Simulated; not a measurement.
## CaPd (Pm-3m): vibrational entropy S against temperature, fitted and tested on a withheld row

System: CaPd (Pm-3m), 1 Ca and 1 Pd in the cell. Cell as run: a = 3.468, b = 3.468, c = 3.468 Å, angles 90.0, 90.0, 90.0°, 2 atoms. From the study “Lattice dynamics of CaPd (Pm-3m)”.

Method: DFT PBEsol, scalar-relativistic, plane waves, PAW; PAW set soft_1. Settings shared by all rows: cutoff 420 eV, 12×12×12 k-mesh, 4×4×4 q-mesh, Methfessel-Paxton occupations, smearing width 0.2 eV, PAW set soft 1. The program's warnings: eigensolver not converged. A phonon run warned that its eigensolver left some bands unconverged in a pass. These are harmonic frequencies at zero temperature: anharmonic shifts, linewidths and thermal expansion are left out.

Harmonic thermodynamic functions per atom, from the density of states. Interpolated from a 4×4×4 q mesh.

Computed values, one withheld:

```tsv
temperature (K)	vibrational entropy S (J/mol-atom/K)
0	0.00
50	7.28
100	17.88
200	32.65
300	42.23
400	49.21
500	?
600	59.19
700	63.00
800	66.31
900	69.24
1000	71.86
```

Choose a law, fit it, and give the withheld vibrational entropy S (temperature = 500 K).

**Law.** At high temperature the harmonic entropy is S = 3R [ln(T/θ₀) + 1] + b/T², with kθ₀ the geometric mean of ħω, so S − 3R ln T is a straight line in 1/T² (3R = 24.943 J/(mol K), T in K). Only rows from 300 K up are used. In symbols, S − 3R ln T = c0 + c1 (10⁴/T²), with vibrational entropy S in J/mol-atom/K.

**Fit.** Least squares on 7 rows: the means are 0.0371096 for 10⁴/T² and -100.337 for S − 3R ln T; the sums about the means are Sxx = 0.00829651 and Sxy = 0.0330803. So c1 = Sxy/Sxx = 3.9873 and c0 = -100.337 − c1 × 0.0371096 = -100.485.

```tsv
temperature (K)	10⁴/T²	S − 3R ln T	computed	fit	computed − fit
300	0.11111	-100.0417	42.23	42.230	0.000
400	0.0625	-100.2375	49.21	49.212	-0.002
600	0.027778	-100.3712	59.19	59.187	0.003
700	0.020408	-100.4062	63.00	63.003	-0.003
800	0.015625	-100.4269	66.31	66.314	-0.004
900	0.012346	-100.4349	69.24	69.239	0.001
1000	0.01	-100.4429	71.86	71.858	0.002
```

The intercept is 3R (1 − ln θ₀), so θ₀ = exp(1 − c0/3R) = 153 K, or 106 cm⁻¹.

**Prediction.** At temperature = 500 K, 10⁴/T² = 0.04, the fit gives S − 3R ln T = -100.3255, so the law predicts 54.688 J/mol-atom/K. The computed value is 54.69 J/mol-atom/K, within one unit of its last digit of the prediction. The row lies between fitted rows, so this is an interpolation.

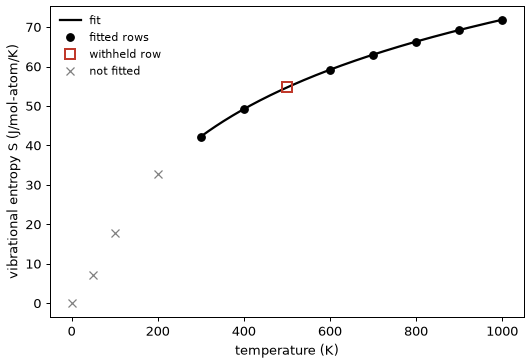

The rows, the fitted law and the withheld row.

Measured cost: 4.5 min on 4 threads of Arm Neoverse V2, shared host (DFPT phonons, PBEsol, CaPd, 2 atoms, k-mesh 12×12×12, cutoff 420 eV, q-mesh 4×4×4).

[Logs are printed without paths, hosts, clocks, repeated set-up lines and the standing remarks that a program may print on its own settings, such as how far it seeks lower states.]

[Hosts, paths, dates, database ids (printed as entryN), source tags and the programs' standing remarks are cut or masked in the printed files.]
